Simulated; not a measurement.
**SiP+ (triplet): from Hartree-Fock to the top rungs at distance Si1–P2 = 1.992 Å, 6-31G**

Aim: climb from Hartree-Fock through coupled cluster and multireference methods for SiP+ (triplet) at one geometry and basis, and see what each rung misses.

Method: 6-31G, core rule «outside noble gas», up to 10 orbitals frozen; program: unnamed code, Gaussian basis.

To be run: UHF; CCSD(T) on ROHF; CCSD(T) on UHF; BCCD(T) on ROHF; CISD; CCSDT(Q) on ROHF; CCSDT(Q) on UHF; CISDTQ; CCSDTQ on ROHF; CCSDTQ on UHF; CASSCF and MRCISD+Q, 4 electrons in 4 orbitals; CASSCF and NEVPT2, 4 electrons in 4 orbitals; CASSCF and MRCISD+Q, 8 electrons in 8 orbitals; CASSCF and NEVPT2, 8 electrons in 8 orbitals; Full CI.

20 further runs of the same task are left out: 2 for a known fault of the program, 17 that didn't finish, 1 set aside as unsound or not needed.

## (1) The geometry

The geometry derives from a PBE0/def2-TZVP stationary point (not a proven minimum). One bond is set to the value named and the two fragments are kept rigid.

2 atoms, charge 1, spin multiplicity 3.

Atoms are counted from 1 here; the program's logs count them from 0.

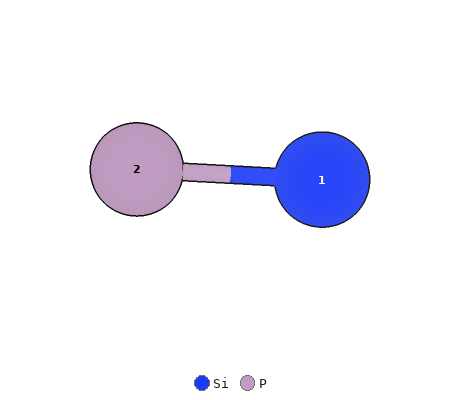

The structure; silicon blue, phosphorus pink; atoms are numbered from 1 in the order of the file.

In the tables R marks a restricted open-shell determinant and U an unrestricted one; 'pair' is the active space of 4 electrons in 4 orbitals; 'valence' is the active space of 8 electrons in 8 orbitals; energies count from the table's Hartree-Fock row.

## (2) UHF

in.yaml reads:

```yaml
crystal:
  periodic: [false, false, false]
  atoms:
    - {symbol: Si, position_ang: [0.000000, 0.000000, 0.000000]}
    - {symbol: P, position_ang: [0.000000, 0.000000, 1.992000]}
basis:
  gaussian: {orbitals: 6-31G}
total_charge: 1
magnetization: {spin_polarized: true, initial_magnetization: 2}
hamiltonian: {xc: hf}
output: {orbitals: {seedname: orbitals}}
```

Run with:

```sh
dft run in.yaml --threads 1 --pin off --events-out ev --progress --plain --max-ram 2393MiB
```

The program printed:

```text
Functional definition: HF
  name "HF"
  cite "Fock, Z. Phys. 61, 126 (1930) doi:10.1007/BF01340294"
  parent pbe
  exchange = exact_x
  correlation = 0
280 factors; integrals over basis functions are off by at most 1.2e-4 eV
mean field evaluation 1: about -17119.9639 eV, gradient 1.1e1 eV
mean field evaluation 2: about -17119.9720 eV, gradient 1.1e1 eV
mean field evaluation 4: about -17121.2535 eV, gradient 1.2e0 eV
mean field evaluation 8: about -17121.3087 eV, gradient 4.2e-1 eV
mean field evaluation 16: about -17121.4463 eV, gradient 8.5e-5 eV
mean field evaluation 32: about -17119.9639 eV, gradient 1.1e1 eV
mean field evaluation 64: about -17121.4558 eV, gradient 1.6e-1 eV
mean field evaluation 96: about -17112.1768 eV, gradient 9.5e0 eV
mean field evaluation 128: about -17121.3128 eV, gradient 4.3e-1 eV
mean field evaluation 160: about -17119.2320 eV, gradient 3.6e-2 eV
mean field -17121.53739557 eV, -629.2048938922 hartree, gradient 9.4e-6 eV, S^2 2.209168; 10 other end points of the search recorded, 0 dependent functions left out
reference -17121.53739557 eV, -629.2048938922 hartree; 15, 13 occupied and 11, 13 virtual orbitals, 280 factors
Total energy: -17121.53739557 eV, -629.2048938922 hartree
```

Run time: 0.6 s. Hardware: 1 thread of Arm Neoverse V2, shared host.

From the report: ⟨S²⟩ of the determinant 2.209 (pure triplet: 2.00).

## (3) CCSD(T) on ROHF

in.yaml reads:

```yaml
crystal:
  periodic: [false, false, false]
  atoms:
    - {symbol: Si, position_ang: [0.000000, 0.000000, 0.000000]}
    - {symbol: P, position_ang: [0.000000, 0.000000, 1.992000]}
basis:
  gaussian: {orbitals: 6-31G}
total_charge: 1
magnetization: {spin_polarized: false, initial_magnetization: 2}
correlation: {method: ccsd_t, electrons: outside_noble_gas}
```

Same command.

The program printed, shortened:

```text
Functional definition: HF
  name "HF"
  cite "Fock, Z. Phys. 61, 126 (1930) doi:10.1007/BF01340294"
  parent pbe
[...]
280 factors; integrals over basis functions are off by at most 1.2e-4 eV
[...]
mean field -17121.39613775 eV, -629.1997027633 hartree, gradient 2.8e-6 eV, S^2 2.000000; 11 other end points of the search recorded, 0 dependent functions left out
[...]
determinant -17121.39613775 eV, -629.1997027633 hartree, with singles and doubles -17123.56737697 eV, -629.2794943327 hartree
determinant -17121.12893684 eV, -629.1898833110 hartree, with singles and doubles -17124.12183155 eV, -629.2998701628 hartree
determinant -17117.48277131 eV, -629.0558891990 hartree, with singles and doubles -17121.47200273 eV, -629.2024907498 hartree
10 core orbitals not correlated: weight in the atoms' cores, before any rotation towards them, 1.000 or more for the frozen orbitals, at most 0.000 for the correlated occupied ones
reference -17121.12893684 eV, -629.1898833110 hartree; 5, 3 occupied and 11, 13 virtual orbitals, 280 factors
second order -2.45536914 eV of doubles, -0.08868373 eV of singles
cycle   1  -2.99219468 eV  change    7.0e-4 eV  update   2.2e-3
[...]
cycle   8  -2.99337838 eV  change   -3.2e-6 eV  update   9.7e-6
perturbative correction -0.12281651 eV, -0.0045134233 hartree
Total energy: -17124.24513173 eV, -629.3044013610 hartree
```

It took 1.3 s on 1 thread of Arm Neoverse V2, shared host.

From the report: correlation -3.1162 eV; T1 0.045; largest double amplitude 0.15.

## (4) CCSD(T) on UHF

Changes to in.yaml since step 3:

```diff
@@ -8,3 +8,3 @@
 total_charge: 1
-magnetization: {spin_polarized: false, initial_magnetization: 2}
+magnetization: {spin_polarized: true, initial_magnetization: 2}
 correlation: {method: ccsd_t, electrons: outside_noble_gas}
```

Launched as before.

The program printed, shortened:

```text
Functional definition: HF
  name "HF"
  cite "Fock, Z. Phys. 61, 126 (1930) doi:10.1007/BF01340294"
  parent pbe
[...]
280 factors; integrals over basis functions are off by at most 1.2e-4 eV
[...]
mean field -17121.53739557 eV, -629.2048938922 hartree, gradient 1.4e-6 eV, S^2 2.209167; 17 other end points of the search recorded, 0 dependent functions left out
determinant -17121.53739557 eV, -629.2048938922 hartree, with singles and doubles -17123.83843674 eV, -629.2894555956 hartree
determinant -17121.44632938 eV, -629.2015472714 hartree, with singles and doubles -17124.13799453 eV, -629.3004641415 hartree
determinant -17121.44084609 eV, -629.2013457646 hartree, with singles and doubles -17123.56821323 eV, -629.2795250649 hartree
determinant -17119.23246908 eV, -629.1201894063 hartree, with singles and doubles -17120.91214452 eV, -629.1819163401 hartree
determinant -17119.05940220 eV, -629.1138293157 hartree, with singles and doubles -17121.01853504 eV, -629.1858261196 hartree
determinant -17118.92737668 eV, -629.1089774674 hartree, with singles and doubles -17121.14656179 eV, -629.1905310160 hartree
determinant -17121.53739557 eV, -629.2048938922 hartree, with singles and doubles -17124.11791911 eV, -629.2997263832 hartree
determinant -17121.44632938 eV, -629.2015472714 hartree, with singles and doubles -17124.14044418 eV, -629.3005541643 hartree
[...]
10 core orbitals not correlated: weight in the atoms' cores, before any rotation towards them, 1.000 or more for the frozen orbitals, at most 0.000 for the correlated occupied ones
reference -17121.44632938 eV, -629.2015472714 hartree; 5, 3 occupied and 11, 13 virtual orbitals, 280 factors
second order -1.72045093 eV of doubles, -0.00000000 eV of singles
cycle   1  -2.69412151 eV  change   -6.7e-6 eV  update   4.1e-6
[...]
cycle   3  -2.69413726 eV  change   -3.2e-6 eV  update   1.3e-6
perturbative correction -0.09125237 eV, -0.0033534629 hartree
Total energy: -17124.23171901 eV, -629.3039084526 hartree
```

Wall time 2.8 s (1 thread of Arm Neoverse V2, shared host).

From the report: ⟨S²⟩ of the determinant 2.371 (pure triplet: 2.00); correlation -2.7854 eV; T1 0.094; largest double amplitude 0.17.

## (5) BCCD(T) on ROHF

Changes to in.yaml since step 4:

```diff
@@ -8,3 +8,3 @@
 total_charge: 1
-magnetization: {spin_polarized: true, initial_magnetization: 2}
-correlation: {method: ccsd_t, electrons: outside_noble_gas}
+magnetization: {spin_polarized: false, initial_magnetization: 2}
+correlation: {method: bccd_t, electrons: outside_noble_gas}
```

Same command.

The program printed, shortened:

```text
Functional definition: HF
  name "HF"
  cite "Fock, Z. Phys. 61, 126 (1930) doi:10.1007/BF01340294"
  parent pbe
[...]
280 factors; integrals over basis functions are off by at most 1.2e-4 eV
[...]
mean field -17121.39613775 eV, -629.1997027633 hartree, gradient 2.8e-6 eV, S^2 2.000000; 11 other end points of the search recorded, 0 dependent functions left out
[...]
determinant -17121.39613775 eV, -629.1997027633 hartree, with singles and doubles -17123.56737697 eV, -629.2794943327 hartree
determinant -17121.12893684 eV, -629.1898833110 hartree, with singles and doubles -17124.12183155 eV, -629.2998701628 hartree
determinant -17117.48277131 eV, -629.0558891990 hartree, with singles and doubles -17121.47200273 eV, -629.2024907498 hartree
10 core orbitals not correlated: weight in the atoms' cores, before any rotation towards them, 1.000 or more for the frozen orbitals, at most 0.000 for the correlated occupied ones
reference -17121.12893684 eV, -629.1898833110 hartree; 5, 3 occupied and 11, 13 virtual orbitals, 280 factors
second order -2.45536914 eV of doubles, -0.08868373 eV of singles
cycle   1  -2.97831378 eV  change    1.5e-2 eV  update   2.7e-2
[...]
cycle  12  -2.97349947 eV  change    3.3e-6 eV  update   6.1e-6
perturbative correction -0.13744913 eV, -0.0050511625 hartree
Total energy: -17124.23988544 eV, -629.3042085634 hartree
```

Wall time 1.5 s (1 thread of Arm Neoverse V2, shared host).

From the report: correlation -3.1109 eV; largest double amplitude 0.15.

## (6) CISD

Changes to in.yaml since step 5:

```diff
@@ -9,2 +9,2 @@
 magnetization: {spin_polarized: false, initial_magnetization: 2}
-correlation: {method: bccd_t, electrons: outside_noble_gas}
+correlation: {active_space: {ras: {orbitals: [3, 2, 11], electrons: 8, max_holes: 2, max_particles: 2}, fixed_orbitals: true}}
```

Same command.

The program printed:

```text
Functional definition: HF
  name "HF"
  cite "Fock, Z. Phys. 61, 126 (1930) doi:10.1007/BF01340294"
  parent pbe
  exchange = exact_x
  correlation = 0
280 factors; integrals over basis functions are off by at most 1.2e-4 eV
mean field evaluation 1: about -17120.0242 eV, gradient 1.3e1 eV
mean field evaluation 2: about -17120.0312 eV, gradient 1.3e1 eV
mean field evaluation 4: about -17121.0978 eV, gradient 6.9e-1 eV
mean field evaluation 8: about -17121.1288 eV, gradient 7.4e-2 eV
mean field evaluation 16: about -17121.1431 eV, gradient 3.1e-1 eV
mean field evaluation 32: about -17121.1289 eV, gradient 6.0e-4 eV
mean field evaluation 64: about -17121.2279 eV, gradient 1.9e0 eV
mean field evaluation 96: about -17121.1289 eV, gradient 1.1e-6 eV
mean field -17121.39613775 eV, -629.1997027633 hartree, gradient 2.8e-6 eV, S^2 2.000000; 10 other end points of the search recorded, 0 dependent functions left out
reference -17121.39613775 eV, -629.1997027633 hartree; 15, 13 occupied and 11, 13 virtual orbitals, 280 factors
state -17123.48924838 eV, -629.2766231600 hartree
Total energy: -17123.48924838 eV, -629.2766231600 hartree
```

Run time: 0.93 s. Hardware: 1 thread of Arm Neoverse V2, shared host.

From the report: 2,750 determinants.

## (7) CCSDT(Q) on ROHF

Changes to in.yaml since step 6:

```diff
@@ -9,2 +9,2 @@
 magnetization: {spin_polarized: false, initial_magnetization: 2}
-correlation: {active_space: {ras: {orbitals: [3, 2, 11], electrons: 8, max_holes: 2, max_particles: 2}, fixed_orbitals: true}}
+correlation: {method: ccsdt_q, electrons: outside_noble_gas}
```

Launched as before.

The program printed, shortened:

```text
Functional definition: HF
  name "HF"
  cite "Fock, Z. Phys. 61, 126 (1930) doi:10.1007/BF01340294"
  parent pbe
[...]
493 factors; integrals over basis functions are off by at most 3.5e-8 eV
[...]
mean field -17121.39622976 eV, -629.1997061445 hartree, gradient 1.4e-6 eV, S^2 2.000000; 11 other end points of the search recorded, 0 dependent functions left out
[...]
determinant -17121.39622976 eV, -629.1997061445 hartree, with singles and doubles -17123.56747664 eV, -629.2794979957 hartree
determinant -17121.12905260 eV, -629.1898875650 hartree, with singles and doubles -17124.12193999 eV, -629.2998741478 hartree
determinant -17117.48295036 eV, -629.0558957791 hartree, with singles and doubles -17121.47209763 eV, -629.2024942373 hartree
10 core orbitals not correlated: weight in the atoms' cores, before any rotation towards them, 1.000 or more for the frozen orbitals, at most 0.000 for the correlated occupied ones
reference -17121.12905260 eV, -629.1898875650 hartree; 5, 3 occupied and 11, 13 virtual orbitals, 493 factors
second order -2.45542015 eV of doubles, -0.08868427 eV of singles
cycle   1  -2.68685052 eV  change   -1.4e-1 eV  update   1.2e-1
[...]
cycle  21  -3.14409890 eV  change    2.2e-7 eV  update   2.7e-7
perturbative correction -0.01736763 eV, -0.0006382485 hartree
Total energy: -17124.29051913 eV, -629.3060693170 hartree
```

Wall time 3.8 s (1 thread of Arm Neoverse V2, shared host).

From the report: correlation -3.1615 eV; T1 0.042; largest double amplitude 0.16.

## (8) CCSDT(Q) on UHF

Changes to in.yaml since step 7:

```diff
@@ -8,3 +8,3 @@
 total_charge: 1
-magnetization: {spin_polarized: false, initial_magnetization: 2}
+magnetization: {spin_polarized: true, initial_magnetization: 2}
 correlation: {method: ccsdt_q, electrons: outside_noble_gas}
```

Same command.

The program printed, shortened:

```text
Functional definition: HF
  name "HF"
  cite "Fock, Z. Phys. 61, 126 (1930) doi:10.1007/BF01340294"
  parent pbe
[...]
493 factors; integrals over basis functions are off by at most 3.5e-8 eV
[...]
mean field -17121.53749482 eV, -629.2048975398 hartree, gradient 2.3e-6 eV, S^2 2.209168; 16 other end points of the search recorded, 0 dependent functions left out
determinant -17121.53749482 eV, -629.2048975398 hartree, with singles and doubles -17123.83855585 eV, -629.2894599729 hartree
determinant -17121.44642499 eV, -629.2015507850 hartree, with singles and doubles -17124.13810593 eV, -629.3004682351 hartree
determinant -17121.44093662 eV, -629.2013490911 hartree, with singles and doubles -17123.56831311 eV, -629.2795287354 hartree
determinant -17119.23258226 eV, -629.1201935653 hartree, with singles and doubles -17120.91226559 eV, -629.1819207893 hartree
determinant -17119.05954748 eV, -629.1138346544 hartree, with singles and doubles -17121.01867625 eV, -629.1858313088 hartree
determinant -17118.92751080 eV, -629.1089823961 hartree, with singles and doubles -17121.14668506 eV, -629.1905355458 hartree
determinant -17121.53749482 eV, -629.2048975398 hartree, with singles and doubles -17124.11802635 eV, -629.2997303243 hartree
determinant -17121.44642499 eV, -629.2015507850 hartree, with singles and doubles -17124.14055400 eV, -629.3005582000 hartree
10 core orbitals not correlated: weight in the atoms' cores, before any rotation towards them, 1.000 or more for the frozen orbitals, at most 0.000 for the correlated occupied ones
reference -17121.44642499 eV, -629.2015507850 hartree; 5, 3 occupied and 11, 13 virtual orbitals, 493 factors
second order -1.72049599 eV of doubles, -0.00000000 eV of singles
cycle   1  -2.05788662 eV  change   -3.4e-1 eV  update   1.1e-1
[...]
cycle  23  -2.82724482 eV  change   -6.9e-7 eV  update   2.2e-7
perturbative correction -0.01660659 eV, -0.0006102810 hartree
Total energy: -17124.29027639 eV, -629.3060603966 hartree
```

Run time: 6 s. Hardware: 1 thread of Arm Neoverse V2, shared host.

From the report: ⟨S²⟩ of the determinant 2.371 (pure triplet: 2.00); correlation -2.8439 eV; T1 0.097; largest double amplitude 0.18.

## (9) CISDTQ

in.yaml reads:

```yaml
crystal:
  periodic: [false, false, false]
  atoms:
    - {symbol: Si, position_ang: [0.000000, 0.000000, 0.000000]}
    - {symbol: P, position_ang: [0.000000, 0.000000, 1.992000]}
basis:
  gaussian: {orbitals: 6-31G}
total_charge: 1
magnetization: {spin_polarized: false, initial_magnetization: 2}
correlation: {active_space: {ras: {orbitals: [3, 2, 11], electrons: 8, max_holes: 4, max_particles: 4}, fixed_orbitals: true}}
```

Same command.

The program printed:

```text
Functional definition: HF
  name "HF"
  cite "Fock, Z. Phys. 61, 126 (1930) doi:10.1007/BF01340294"
  parent pbe
  exchange = exact_x
  correlation = 0
280 factors; integrals over basis functions are off by at most 1.2e-4 eV
mean field evaluation 1: about -17120.0242 eV, gradient 1.3e1 eV
mean field evaluation 2: about -17120.0312 eV, gradient 1.3e1 eV
mean field evaluation 4: about -17121.0978 eV, gradient 6.9e-1 eV
mean field evaluation 8: about -17121.1288 eV, gradient 7.4e-2 eV
mean field evaluation 16: about -17121.1431 eV, gradient 3.1e-1 eV
mean field evaluation 32: about -17121.1289 eV, gradient 6.0e-4 eV
mean field evaluation 64: about -17121.2279 eV, gradient 1.9e0 eV
mean field evaluation 96: about -17121.1289 eV, gradient 1.1e-6 eV
mean field -17121.39613775 eV, -629.1997027633 hartree, gradient 2.8e-6 eV, S^2 2.000000; 10 other end points of the search recorded, 0 dependent functions left out
reference -17121.39613775 eV, -629.1997027633 hartree; 15, 13 occupied and 11, 13 virtual orbitals, 280 factors
state -17124.28140256 eV, -629.3057342894 hartree
Total energy: -17124.28140256 eV, -629.3057342894 hartree
```

Run time: 2.1 s. Hardware: 1 thread of Arm Neoverse V2, shared host.

From the report: 142,534 determinants.

## (10) CCSDTQ on ROHF

Changes to in.yaml since step 9:

```diff
@@ -9,2 +9,2 @@
 magnetization: {spin_polarized: false, initial_magnetization: 2}
-correlation: {active_space: {ras: {orbitals: [3, 2, 11], electrons: 8, max_holes: 4, max_particles: 4}, fixed_orbitals: true}}
+correlation: {method: ccsdtq, electrons: outside_noble_gas}
```

The command is unchanged.

The program printed, shortened:

```text
Functional definition: HF
  name "HF"
  cite "Fock, Z. Phys. 61, 126 (1930) doi:10.1007/BF01340294"
  parent pbe
[...]
493 factors; integrals over basis functions are off by at most 3.5e-8 eV
[...]
mean field -17121.39622976 eV, -629.1997061445 hartree, gradient 1.4e-6 eV, S^2 2.000000; 11 other end points of the search recorded, 0 dependent functions left out
[...]
determinant -17121.39622976 eV, -629.1997061445 hartree, with singles and doubles -17123.56747664 eV, -629.2794979957 hartree
determinant -17121.12905260 eV, -629.1898875650 hartree, with singles and doubles -17124.12193999 eV, -629.2998741478 hartree
determinant -17117.48295036 eV, -629.0558957791 hartree, with singles and doubles -17121.47209763 eV, -629.2024942373 hartree
10 core orbitals not correlated: weight in the atoms' cores, before any rotation towards them, 1.000 or more for the frozen orbitals, at most 0.000 for the correlated occupied ones
reference -17121.12905260 eV, -629.1898875650 hartree; 5, 3 occupied and 11, 13 virtual orbitals, 493 factors
second order -2.45542015 eV of doubles, -0.08868427 eV of singles
cycle   1  -2.68685052 eV  change   -1.4e-1 eV  update   1.2e-1
[...]
cycle  24  -3.16372121 eV  change    4.4e-7 eV  update   2.4e-7
Total energy: -17124.29277381 eV, -629.3061521751 hartree
```

It took 20 s on 1 thread of Arm Neoverse V2, shared host.

From the report: correlation -3.1637 eV; T1 0.042; largest double amplitude 0.16.

## (11) CCSDTQ on UHF

Changes to in.yaml since step 10:

```diff
@@ -8,3 +8,3 @@
 total_charge: 1
-magnetization: {spin_polarized: false, initial_magnetization: 2}
+magnetization: {spin_polarized: true, initial_magnetization: 2}
 correlation: {method: ccsdtq, electrons: outside_noble_gas}
```

The command is unchanged.

The program printed, shortened:

```text
Functional definition: HF
  name "HF"
  cite "Fock, Z. Phys. 61, 126 (1930) doi:10.1007/BF01340294"
  parent pbe
[...]
493 factors; integrals over basis functions are off by at most 3.5e-8 eV
[...]
mean field -17121.53749482 eV, -629.2048975398 hartree, gradient 2.3e-6 eV, S^2 2.209168; 16 other end points of the search recorded, 0 dependent functions left out
determinant -17121.53749482 eV, -629.2048975398 hartree, with singles and doubles -17123.83855585 eV, -629.2894599729 hartree
determinant -17121.44642499 eV, -629.2015507850 hartree, with singles and doubles -17124.13810593 eV, -629.3004682351 hartree
determinant -17121.44093662 eV, -629.2013490911 hartree, with singles and doubles -17123.56831311 eV, -629.2795287354 hartree
determinant -17119.23258226 eV, -629.1201935653 hartree, with singles and doubles -17120.91226559 eV, -629.1819207893 hartree
determinant -17119.05954748 eV, -629.1138346544 hartree, with singles and doubles -17121.01867625 eV, -629.1858313088 hartree
determinant -17118.92751080 eV, -629.1089823961 hartree, with singles and doubles -17121.14668506 eV, -629.1905355458 hartree
determinant -17121.53749482 eV, -629.2048975398 hartree, with singles and doubles -17124.11802635 eV, -629.2997303243 hartree
determinant -17121.44642499 eV, -629.2015507850 hartree, with singles and doubles -17124.14055400 eV, -629.3005582000 hartree
10 core orbitals not correlated: weight in the atoms' cores, before any rotation towards them, 1.000 or more for the frozen orbitals, at most 0.000 for the correlated occupied ones
reference -17121.44642499 eV, -629.2015507850 hartree; 5, 3 occupied and 11, 13 virtual orbitals, 493 factors
second order -1.72049599 eV of doubles, -0.00000000 eV of singles
cycle   1  -2.05788662 eV  change   -3.4e-1 eV  update   1.1e-1
[...]
cycle  22  -2.84695050 eV  change    3.1e-7 eV  update   5.8e-7
Total energy: -17124.29337549 eV, -629.3061742862 hartree
```

It took 22 s on 1 thread of Arm Neoverse V2, shared host.

From the report: ⟨S²⟩ of the determinant 2.371 (pure triplet: 2.00); correlation -2.8470 eV; T1 0.098; largest double amplitude 0.18.

(Continued in part 2 of 2.)
